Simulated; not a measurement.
# Angle-resolved view of bilayer GaSe, part 2 of 3

Wanted: the bands by layer, the work function or ionisation potential, and valence spectra of bilayer GaSe.

What experiments report for this system:
- Band energy, valence band maximum against Fermi level, 3 tetralayers: -1.3 eV (ARPES, 60 eV photons; MBE grown on bilayer graphene; 300 K; relative to Fermi level, so depends on doping and band alignment with the graphene substrate). “Tunable Quasiparticle Band Gap in Few Layer GaSe/graphene Van der Waals Heterostructures”, 2017, arxiv:1707.01288.

DFT, PBEsol, plane-wave PAW, default files, scalar-relativistic (the session's first sound run).

So far, gap on the k-mesh (eV): step 2 (the crystal that the slab is cut from) 1.11.

### Step 3. Relaxing the atoms

System of this step: GaSe. The cell holds 8 atoms: 4 Se and 4 Ga. Cell: a = 3.742 Å, b = 3.742 Å, c = 27.735 Å, α = 90.0°, β = 90.0°, γ = 120.0°. It derives from GaSe. How the cell was made: sheets cut from a layered crystal; 2 sheets. Regions: L1, 1 atom (1 Se); L2, 1 atom (1 Ga); L3, 1 atom (1 Ga); rest, 5 atoms (3 Se and 2 Ga). Vacuum lies along c.

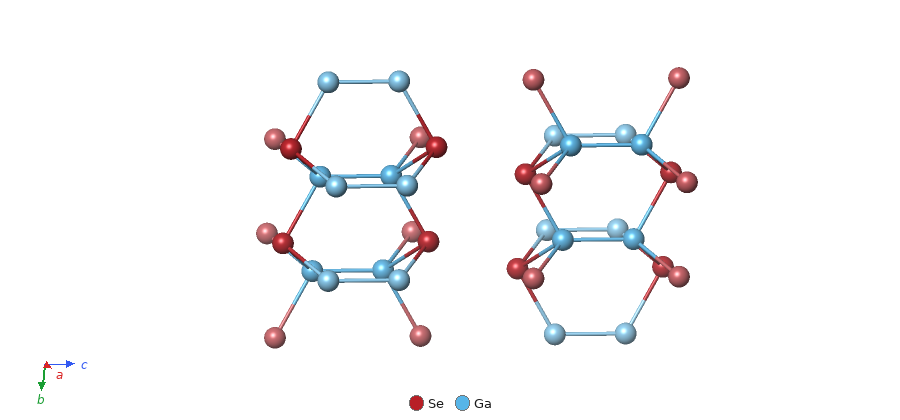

The cell of this step (selenium red, gallium blue). 1×2×1 cells are drawn. Some periodic images of atoms are drawn too.

The cut or typed positions aren't at rest, and spectra shift with geometry, so the relaxation comes first. A dispersion term is on, which sets the spacing of the sheets.

Contents of input.yaml:

```yaml
crystal:
  lattice:
    - [3.742, 0.0, 0.0]
    - [-1.871, 3.240667061, 0.0]
    - [0.0, 0.0, 27.7352]
  atoms:
    - { symbol: Se, position: [0.333333333, 0.666666667, 0.729585509] }
    - { symbol: Ga, position: [0.666666667, 0.333333333, 0.685390298] }
    - { symbol: Ga, position: [0.666666667, 0.333333333, 0.601591588] }
    - { symbol: Se, position: [0.333333333, 0.666666667, 0.557396377] }
    - { symbol: Se, position: [0.666666667, 0.333333333, 0.442603623] }
    - { symbol: Ga, position: [0.333333333, 0.666666667, 0.398408412] }
    - { symbol: Ga, position: [0.333333333, 0.666666667, 0.314609702] }
    - { symbol: Se, position: [0.666666667, 0.333333333, 0.270414491] }
kpoints:
  mp_grid: { grid: [6, 6, 1] }
scf:
  occupations: { method: fermi_dirac, width: 0.02 }
  n_extra_bands: 8
hamiltonian:
  xc: pbesol
  pseudopotentials: { kind: paw }
  dispersion: d3bj
output:
  forces: true
  write_potential: true
  volumetric_format: []
relax:
  f_tol: 0.03
  max_steps: 45
```

Started as:

```console
$ dft run input.yaml --threads 4 --pin off --max-ram 12288MiB --backend cpu --events-out ev --progress --plain --runs-dir out
```

Numbers of over 12 decimals in the logs are rounded to 6 here.

Output:

```text
[...]
Crystal: 8 atoms, lattice volume = 336.333 Å³
Basis set: ecut = 420 eV, 6597 PW (Γ), exchange–correlation on 54×54×384 points (8 copies of the dense FFT grid, shifted against one another)
Bands: 66, of which v1, the nominal top of the filled ones, is band 58 counted from 1 (57 counted from 0)
Symmetry: 12 space group operations
[...]
k-points: 7 of 36
[...]
SCF iter   1: F=—  HF=-36675.754839 eV  |F-HF|=—  |Δ(HF+E_count)|=         —  Δρ=2.31e-3  dr2=3.75e-2  ethr=1.77e-3  ⟨swp⟩=7.4  Hψ=1956  notcnv=0
[...]
SCF iter   6: F=-36675.748885 eV  HF=-36675.748885 eV  |F-HF|=4.31e-7  |Δ(HF+E_count)|=   1.64e-5  Δρ=2.03e-5  dr2=2.62e-6  ethr=1.94e-8  ⟨swp⟩=11.0  Hψ=4442  notcnv=0
SCF 1 converged in 6 iterations: F = -36675.748885 eV  dr2 = 2.62e-6
[...]
relax step   1: F+E_penalty+E_count = -36675.74888535 eV  Δ(F+E_penalty+E_count) = +0.000e0 eV  max|allowed force component| = 1.258e0 eV/Å  Δτ_max = 0.0000 Å  (6 SCF iters, dr2 threshold 2.25e-5 eV, accepted)
[...]
iter 1 solved again at ethr=1.66e-4 eV; its pass at ethr=3.10e-3 eV (dr2=1.93e-1 eV) is discarded
[...]
SCF iter   6: F=-36675.879664 eV  HF=-36675.879665 eV  |F-HF|=6.97e-7  |Δ(HF+E_count)|=   2.11e-5  Δρ=3.96e-5  dr2=5.72e-6  ethr=7.01e-8  ⟨swp⟩=11.0  Hψ=4789  notcnv=0
SCF 2 converged in 6 iterations: F = -36675.879664 eV  dr2 = 5.72e-6
relax step   2: F+E_penalty+E_count = -36675.87966383 eV  Δ(F+E_penalty+E_count) = -1.308e-1 eV  max|allowed force component| = 1.335e-1 eV/Å  Δτ_max = 0.1930 Å  (6 SCF iters, dr2 threshold 9.89e-5 eV, accepted)
SCF iter   1: F=—  HF=-36675.888697 eV  |F-HF|=—  |Δ(HF+E_count)|=         —  Δρ=2.75e-3  dr2=1.33e-2  ethr=1.09e-4  ⟨swp⟩=4.7  Hψ=1019  notcnv=0  defer=26
[...]
SCF iter   6: F=-36675.886777 eV  HF=-36675.886778 eV  |F-HF|=2.93e-7  |Δ(HF+E_count)|=   1.76e-6  Δρ=1.31e-5  dr2=5.18e-7  ethr=9.61e-10  ⟨swp⟩=10.1  Hψ=4301  notcnv=0
SCF 3 converged in 6 iterations: F = -36675.886777 eV  dr2 = 5.18e-7
relax step   3: F+E_penalty+E_count = -36675.88677726 eV  Δ(F+E_penalty+E_count) = -7.113e-3 eV  max|allowed force component| = 2.302e-2 eV/Å  Δτ_max = 0.0571 Å  (6 SCF iters, dr2 threshold 1.11e-6 eV, accepted)
[...]
SCF iter   3: F=-36675.886778 eV  HF=-36675.886778 eV  |F-HF|=6.01e-8  |Δ(HF+E_count)|=   6.23e-8  Δρ=3.91e-6  dr2=6.04e-8  ethr=8.62e-11  ⟨swp⟩=8.3  Hψ=3051  notcnv=0
SCF 4 converged in 3 iterations: F = -36675.886778 eV  dr2 = 6.04e-8
relax step   4: F+E_penalty+E_count = -36675.88677765 eV  Δ(F+E_penalty+E_count) = -3.901e-7 eV  max|allowed force component| = 2.303e-2 eV/Å  Δτ_max = 0.0000 Å  (3 SCF iters, accepted)
NSCF: frozen V_eff on 7 k-points
the band table was solved once a step of the walk had ended and its energy, with any forces and stress, was formed, with the checks that follow a solve (2059 applications of the Hamiltonian). They found nothing against the state; the energy, forces and stress were not computed again (output.eigenvalues in the input reference)
SCF converged after 3 iterations
Free energy (F): -36675.886778 eV
[...]
Internal energy: -36675.886778 eV  (E = F + TS)
E sigma→0 (E₀):  -36675.886778 eV
Fermi energy:    2.487205 eV
[...]
--- Forces (eV/Å), atoms counted from 1 ---
  atom   1  Se    -0.00000000    -0.00000000     0.01387770
  atom   2  Ga     0.00000000     0.00000000     0.01797068
  atom   3  Ga     0.00000000     0.00000000    -0.01617544
  atom   4  Se    -0.00000000    -0.00000000    -0.02303475
  atom   5  Se     0.00000000     0.00000000     0.02303475
  atom   6  Ga    -0.00000000    -0.00000000     0.01617544
  atom   7  Ga     0.00000000    -0.00000000    -0.01797068
  atom   8  Se    -0.00000000     0.00000000    -0.01387770
  max |Σ_I F_I| component: 4.63e-18 eV/Å
--- Band table (eV; the first three rows and the last of 7) ---
  k-point 0: bands = [... 54 lower, 0.8517, 0.9198, 0.9198, 1.7187, 3.2463, 3.8590, 4.2412, 4.3535, ... 4 higher]
  k-point 1: bands = [... 54 lower, 0.4554, 0.5529, 1.1316, 1.6749, 4.4492, 4.5373, 4.5912, 4.8227, ... 4 higher]
  k-point 2: bands = [... 54 lower, -0.1694, -0.0481, 0.6804, 0.8064, 3.5395, 3.9270, 3.9311, 4.2274, ... 4 higher]
  k-point 6: bands = [... 54 lower, -0.3973, -0.3973, 0.0355, 0.0355, 3.5734, 3.9855, 4.8021, 4.8021, ... 4 higher]
--- Relaxed structure (4 steps of the walk, 4 accepted, 0 SCFs on fresh bases) ---
  F+E_penalty+E_count = -36675.88677765 eV   max|allowed force component| = 2.303e-2 eV/Å
  atoms:
    - { symbol: Se, position: [0.333333, 0.666667, 0.724685] }
    - { symbol: Ga, position: [0.666667, 0.333333, 0.682761] }
    - { symbol: Ga, position: [0.666667, 0.333333, 0.595793] }
    - { symbol: Se, position: [0.333333, 0.666667, 0.553972] }
    - { symbol: Se, position: [0.666667, 0.333333, 0.446028] }
    - { symbol: Ga, position: [0.333333, 0.666667, 0.404207] }
    - { symbol: Ga, position: [0.333333, 0.666667, 0.317239] }
    - { symbol: Se, position: [0.666667, 0.333333, 0.275315] }
```

It took 8.9 s on 4 threads of Intel Xeon Platinum 8175M at 2.50GHz (Skylake/Cascade Lake), shared host; peak memory 0.92 GiB.

Step by step:

| step | energy less that of the first step (eV) | largest force component (eV/Å) |
| --- | --- | --- |
| 1 | 0.0000 | 1.2579 |
| 2 | -0.1308 | 0.1335 |
| 3 | -0.1379 | 0.0230 |
| 4 | -0.1379 | 0.0230 |

Forces are held to the 12 operations that the run works with; a distortion that breaks them can't arise in this run.

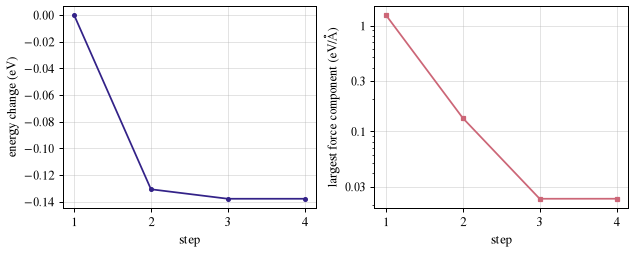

Energy and largest force along the relaxation.

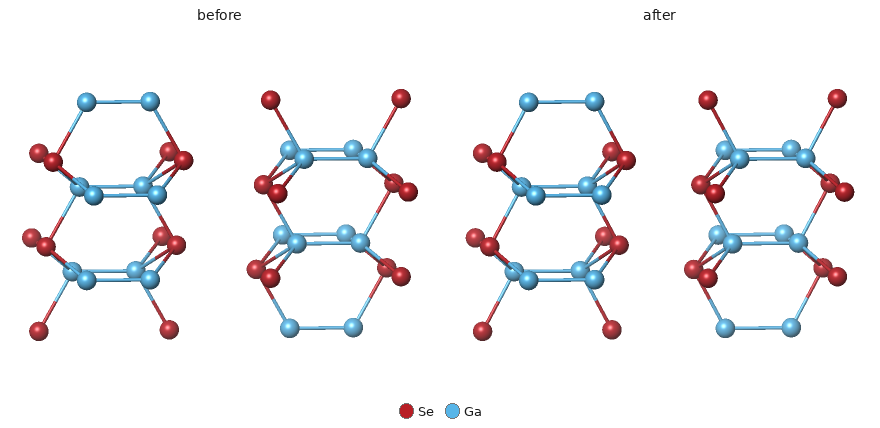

Before and after, at one scale.

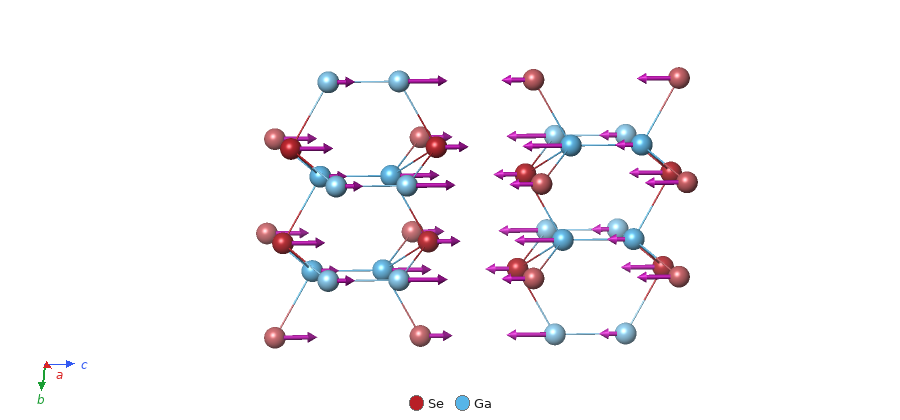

Displacements in the relaxation, exaggerated; the longest in the cell stands for 0.16 Å. 1×2×1 cells are drawn. Some periodic images of atoms are drawn too.

The atoms that moved most (Å):

| atom | dx | dy | dz | length |
| --- | --- | --- | --- | --- |
| Ga6 | 0.000 | 0.000 | 0.161 | 0.161 |
| Ga3 | 0.000 | 0.000 | -0.161 | 0.161 |
| Se8 | 0.000 | 0.000 | 0.136 | 0.136 |
| Se1 | 0.000 | 0.000 | -0.136 | 0.136 |
| Se4 | 0.000 | 0.000 | -0.095 | 0.095 |
| Se5 | 0.000 | 0.000 | 0.095 | 0.095 |
| Ga2 | 0.000 | 0.000 | -0.073 | 0.073 |
| Ga7 | 0.000 | 0.000 | 0.073 | 0.073 |

This step gave:

```
free energy                                                         : -36675.8868 eV
Fermi energy                                                        : 2.487 eV
symmetry operations                                                 : 12
gap on the k-mesh                                                   : 1.528 eV
ionisation potential, upper face                                    : 5.435 eV
upper vacuum level less the lowest empty level (Kohn–Sham affinity) : 3.907 eV
ionisation potential, lower face                                    : 5.435 eV
```

The relaxation ends 17 meV an atom lower, with a largest force component of 0.023 eV/Å.

### Step 4. Layer-resolved bands, DOS and potential

This is the main run. States are solved along the surface zone's path and weighed by where they lie along the normal, since photoemission sees the top layers.

Contents of input.yaml:

```yaml
crystal:
  lattice:
    - [3.742, 0.0, 0.0]
    - [-1.871, 3.240667061, 0.0]
    - [0.0, 0.0, 27.7352]
  atoms:
    - { symbol: Se, position: [0.3333333333, 0.6666666667, 0.7246854666] }
    - { symbol: Ga, position: [0.6666666667, 0.3333333333, 0.6827612039] }
    - { symbol: Ga, position: [0.6666666667, 0.3333333333, 0.5957925062] }
    - { symbol: Se, position: [0.3333333333, 0.6666666667, 0.5539719069] }
    - { symbol: Se, position: [0.6666666667, 0.3333333333, 0.4460280931] }
    - { symbol: Ga, position: [0.3333333333, 0.6666666667, 0.4042074938] }
    - { symbol: Ga, position: [0.3333333333, 0.6666666667, 0.3172387961] }
    - { symbol: Se, position: [0.6666666667, 0.3333333333, 0.2753145334] }
kpoints:
  mp_grid: { grid: [12, 12, 1] }
scf:
  occupations: { method: fermi_dirac, width: 0.02 }
  n_extra_bands: 11
hamiltonian:
  xc: pbesol
  pseudopotentials: { kind: paw }
output:
  forces: true
  write_potential: true
  volumetric_format: []
  efg: { contact_densities: true }
  dos:
    projected: true
    de: 0.05
    e_range: [-30, 12]
    method: { smearing: { sigma: 0.12, scheme: gaussian } }
  eigenstates:
    kpoints:
      - [0.33333333, 0.33333333, 0.0]
      - [0.31666667, 0.31666667, 0.0]
      - [0.3, 0.3, 0.0]
      - [0.28333333, 0.28333333, 0.0]
      - [0.26666667, 0.26666667, 0.0]
      - [0.25, 0.25, 0.0]
      # [... 40 more points ...]
      - [0.36666667, 0.26666667, 0.0]
      - [0.35, 0.3, 0.0]
    e_range: [-8.0, 6.0]
    unfold:
      supercell_matrix: [[1, 0, 0], [0, 1, 0], [0, 0, 1]]
      layers:
        axis: 3
        edges: [0.131093, 0.360723, 0.414591, 0.585409, 0.639276, 0.868906]
```

Output:

```text
[...]
Crystal: 8 atoms, lattice volume = 336.333 Å³
Basis set: ecut = 420 eV, 6597 PW (Γ), exchange–correlation on 54×54×384 points (8 copies of the dense FFT grid, shifted against one another)
Bands: 69, of which v1, the nominal top of the filled ones, is band 58 counted from 1 (57 counted from 0)
Symmetry: 12 space group operations
[...]
k-points: 19 of 144
[...]
SCF iter   1: F=—  HF=-36674.042632 eV  |F-HF|=—  |Δ(HF+E_count)|=         —  Δρ=2.54e-3  dr2=5.05e-2  ethr=1.77e-3  ⟨swp⟩=7.2  Hψ=5469  notcnv=0  defer=2
[...]
SCF iter   8: F=-36674.034033 eV  HF=-36674.034033 eV  |F-HF|=3.96e-8  |Δ(HF+E_count)|=   1.46e-7  Δρ=2.83e-6  dr2=2.35e-8  ethr=8.62e-11  ⟨swp⟩=17.1  Hψ=11184  notcnv=0
SCF 1 converged in 8 iterations: F = -36674.034033 eV  dr2 = 2.35e-8
[...]
WARN: The output density's exchange-correlation potential varies sharply where the density is thin. Do not read a vacuum level from v_tot or v_xc, or from such a field of the output density. On a cell that repeats whose density bears no net charge and no dipole along the vacuum's axis use v_es (v_loc + v_h of the components); under efield.dipole_correction with no amplitude use v_es + v_field, which holds any externa [...]
SCF converged after 8 iterations
Free energy (F): -36674.034033 eV
[...]
Internal energy: -36674.034033 eV  (E = F + TS)
E sigma→0 (E₀):  -36674.034033 eV
Fermi energy:    2.529230 eV
[...]
--- Forces (eV/Å), atoms counted from 1 ---
  atom   1  Se     0.00000000    -0.00000000     0.09017640
  atom   2  Ga    -0.00000000     0.00000000     0.05735382
  atom   3  Ga    -0.00000000     0.00000000     0.01370725
  atom   4  Se     0.00000000    -0.00000000    -0.02015202
  atom   5  Se     0.00000000     0.00000000     0.02015202
  atom   6  Ga    -0.00000000    -0.00000000    -0.01370725
  atom   7  Ga    -0.00000000    -0.00000000    -0.05735382
  atom   8  Se     0.00000000     0.00000000    -0.09017640
  max |Σ_I F_I| component: 2.78e-17 eV/Å
[...]
atom   1  Se V_zz =   -10.556555   η = 0.0000   by run symmetry: allowed
            electrostatic potential = -4703.330183 V   contact ρ = 262400.867404 e/Å³
  atom   2  Ga V_zz =    -8.089054   η = 0.0000   by run symmetry: allowed
            electrostatic potential = -4123.957393 V   contact ρ = 187051.885328 e/Å³
  atom   3  Ga V_zz =    -8.096522   η = 0.0000   by run symmetry: allowed
            electrostatic potential = -4123.941120 V   contact ρ = 187052.085193 e/Å³
  atom   4  Se V_zz =    -9.814074   η = 0.0000   by run symmetry: allowed
            electrostatic potential = -4703.284221 V   contact ρ = 262401.891447 e/Å³
  atom   5  Se V_zz =    -9.814074   η = 0.0000   by run symmetry: allowed
            electrostatic potential = -4703.284221 V   contact ρ = 262401.891447 e/Å³
  atom   6  Ga V_zz =    -8.096522   η = 0.0000   by run symmetry: allowed
            electrostatic potential = -4123.941120 V   contact ρ = 187052.085193 e/Å³
  atom   7  Ga V_zz =    -8.089054   η = 0.0000   by run symmetry: allowed
            electrostatic potential = -4123.957393 V   contact ρ = 187051.885328 e/Å³
  atom   8  Se V_zz =   -10.556555   η = 0.0000   by run symmetry: allowed
            electrostatic potential = -4703.330183 V   contact ρ = 262400.867404 e/Å³
--- Band table (eV; the first three rows and the last of 19) ---
  k-point 0: bands = [... 54 lower, 0.8467, 0.9149, 0.9149, 1.7160, 3.2439, 3.8566, 4.2395, 4.3518, ... 7 higher]
  k-point 1: bands = [... 54 lower, 0.7326, 0.8111, 1.0588, 1.7775, 3.7896, 4.2275, 4.6833, 4.8014, ... 7 higher]
  k-point 2: bands = [... 54 lower, 0.4507, 0.5482, 1.1290, 1.6722, 4.4465, 4.5354, 4.5893, 4.8209, ... 7 higher]
  k-point 18: bands = [... 54 lower, -0.3998, -0.3998, 0.0327, 0.0327, 3.5718, 3.9839, 4.7999, 4.7999, ... 7 higher]
```

The job ended after 19 s (4 threads; peak memory 1.3 GiB).

Numbers from this step:

```
free energy                                                         : -36674.0340 eV
Fermi energy                                                        : 2.529 eV
gap on the k-mesh                                                   : 1.466 eV
share of occupied states in no projected shell                      : 0.003 of the occupied states in the window
ionisation potential, upper face                                    : 5.377 eV
upper vacuum level less the lowest empty level (Kohn–Sham affinity) : 3.910 eV
ionisation potential, lower face                                    : 5.377 eV
```

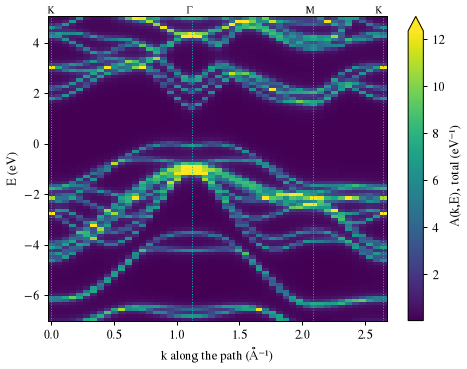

A(k,E), total over k along the path and E. Zero: valence-band maximum.

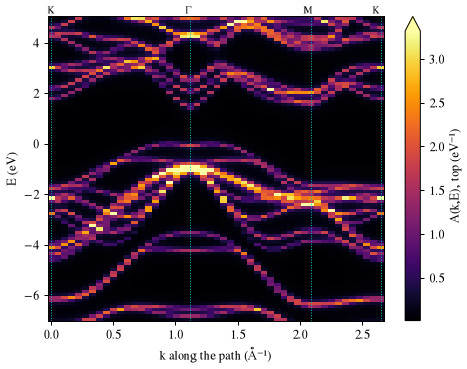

A(k,E), top over k along the path and E. Zero: valence-band maximum.

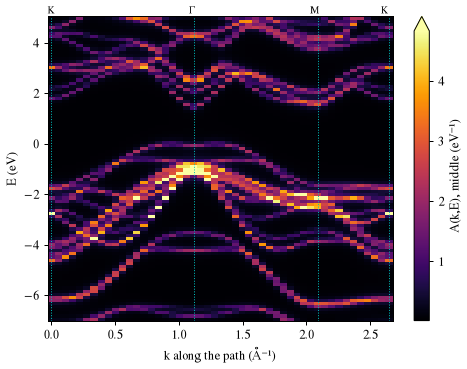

A(k,E), middle over k along the path and E. Zero: valence-band maximum.

Peaks of A(k,E) at the labelled points: for each region the eleven nearest the zero at most, each over 6 % of that point's highest, and the highest may be left out; weight and spread sum the levels within three half widths or 0.3 eV, so near peaks share levels. Peaks of the spectral function, the first 40 of 99 rows:

| point | weight on | E (eV) | A (1/eV) | weight near the peak | rms spread of levels (eV) |
| --- | --- | --- | --- | --- | --- |
| K | total | -4.59 | 6.95 | 2 | 0.091 |
| K | total | -4.41 | 7.112 | 3 | 0.192 |
| K | total | -4.13 | 7.113 | 3 | 0.188 |
| K | total | -3.95 | 6.965 | 2 | 0.086 |
| K | total | -2.77 | 12.88 | 2 | 0 |
| K | total | -2.17 | 12.62 | 2 | 0 |
| K | total | -1.75 | 12.89 | 2 | 0 |
| K | total | 1.79 | 6.48 | 1 | 0 |
| K | total | 2.21 | 6.453 | 1 | 0 |
| K | total | 3.03 | 12.37 | 2 | 0 |
| K | total | 4.29 | 12.92 | 2 | 0 |
| K | top | -4.59 | 0.968 | 0.431 | 0.082 |
| K | top | -4.41 | 2.11 | 0.807 | 0.179 |
| K | top | -4.13 | 2.548 | 0.876 | 0.176 |
| K | top | -3.95 | 1.438 | 0.568 | 0.081 |
| K | top | -2.77 | 2.293 | 0.353 | 0 |
| K | top | -2.17 | 4.415 | 0.706 | 0 |
| K | top | -1.75 | 2.898 | 0.446 | 0 |
| K | top | 1.79 | 1.359 | 0.208 | 0 |
| K | top | 2.21 | 1.801 | 0.281 | 0 |
| K | top | 3.03 | 3.044 | 0.492 | 0 |
| K | top | 4.29 | 3.311 | 0.512 | 0 |
| K | middle | -4.59 | 3.82 | 0.841 | 0.085 |
| K | middle | -4.41 | 2.028 | 1.052 | 0.181 |
| K | middle | -4.13 | 1.68 | 0.962 | 0.193 |
| K | middle | -3.95 | 3.228 | 0.697 | 0.079 |
| K | middle | -2.77 | 5.048 | 0.788 | 0 |
| K | middle | -2.17 | 1.93 | 0.296 | 0 |
| K | middle | -1.75 | 4.489 | 0.702 | 0 |
| K | middle | 1.79 | 1.507 | 0.233 | 0 |
| K | middle | 2.21 | 0.996 | 0.152 | 0 |
| K | middle | 3.03 | 3.533 | 0.572 | 0 |
| K | middle | 4.29 | 2.553 | 0.392 | 0 |
| Γ | total | -4.23 | 6.42 | 1 | 0 |
| Γ | total | -3.53 | 6.368 | 1 | 0 |
| Γ | total | -1.15 | 15.52 | 9 | 0.098 |
| Γ | total | -0.97 | 25.68 | 9 | 0.098 |
| Γ | total | -0.07 | 6.45 | 1 | 0 |
| Γ | total | 1.47 | 6.41 | 1 | 0 |
| Γ | total | 2.07 | 6.475 | 1 | 0 |

The DOS has structure finer than the step of the table below, so its rows give means over 1 eV, whole bins alone (the curve runs from -16.8 to 4.98 eV). Peaks (eV: height): total -14.6: 84.2; Se 4p -6.1: 2.04, -3.9: 3.61, -2.1: 7.23, 2.9: 2.24; Ga 4p -2.1: 1.92, 2.4: 2.45, 4.2: 4.68, 4.9: 5.49; Se 4s -14.8: 2.28, -12.3: 6.19; Ga 4s -7.1: 3.00, -6.6: 2.21, -4.3: 0.554, 2.9: 2.27.

The DOS by E, zero at the valence-band maximum; means over each step; values in states/eV/cell:

| E (eV) | total | Se 4p | Ga 4p | Se 4s | Ga 4s | Ga 3d |
| --- | --- | --- | --- | --- | --- | --- |
| -16 | 0 | 0 | 0 | 0 | 0 | 0 |
| -15 | 31.1 | 0.0938 | 0.146 | 0.712 | 0.0512 | 30.1 |
| -14 | 9.69 | 0.0309 | 0.115 | 0.513 | 0.159 | 8.87 |
| -13 | 4.32 | 0.0654 | 0.691 | 2.72 | 0.337 | 0.494 |
| -12 | 2.86 | 0.0143 | 0.416 | 2.02 | 0.0640 | 0.336 |
| -11 | 0 | 0 | 0 | 0 | 0 | 0 |
| -10 | 0 | 0 | 0 | 0 | 0 | 0 |
| -9 | 0 | 0 | 0 | 0 | 0 | 0 |
| -8 | 0.0129 | 0.00467 | 6.5e-4 | 1.6e-4 | 0.00724 | 0 |
| -7 | 3.51 | 1.02 | 0.354 | 0.244 | 1.85 | 0.0153 |
| -6 | 2.74 | 1.20 | 0.419 | 0.138 | 0.948 | 0.00861 |
| -5 | 0.934 | 0.465 | 0.0957 | 0.0901 | 0.272 | 0.00459 |
| -4 | 4.19 | 2.47 | 1.16 | 0.157 | 0.353 | 0.0162 |
| -3 | 5.16 | 3.60 | 1.27 | 0.0808 | 0.146 | 0.0259 |
| -2 | 7.62 | 5.62 | 1.60 | 0.109 | 0.211 | 0.0388 |
| -1 | 3.30 | 2.26 | 0.769 | 0.0345 | 0.173 | 0.0163 |
| 0 | 0.523 | 0.364 | 0.103 | 0.00754 | 0.0349 | 0.00225 |
| 1 | 0.0359 | 0.00988 | 0.00928 | 0.00381 | 0.0105 | 0 |
| 2 | 3.44 | 1.10 | 1.28 | 0.190 | 0.607 | 0.0103 |
| 3 | 4.51 | 1.52 | 1.13 | 0.183 | 1.41 | 0.00703 |
| 4 | 4.64 | 0.800 | 2.62 | 0.224 | 0.239 | 0.00654 |

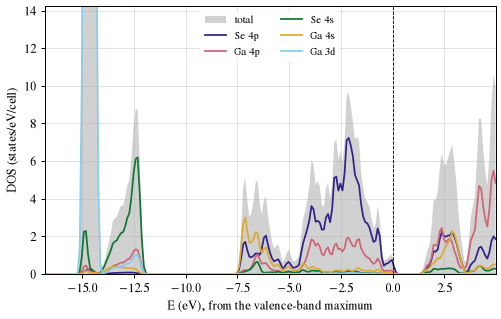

DOS against E. The peaks of deep states run off the scale.

[end of part 2 of 3]

[Logs are printed without paths, hosts, clocks, repeated set-up lines and the standing remarks that a program may print on its own settings, such as how far it seeks lower states.]

[Hosts, paths, dates, database ids (printed as entryN), source tags and the programs' standing remarks are cut or masked in the printed files.]

[Maps of the electrostatic potential energy from the program leave out the sawtooth potential of an applied field or a dipole correction, so their vacuum need not be flat; work functions include it.]
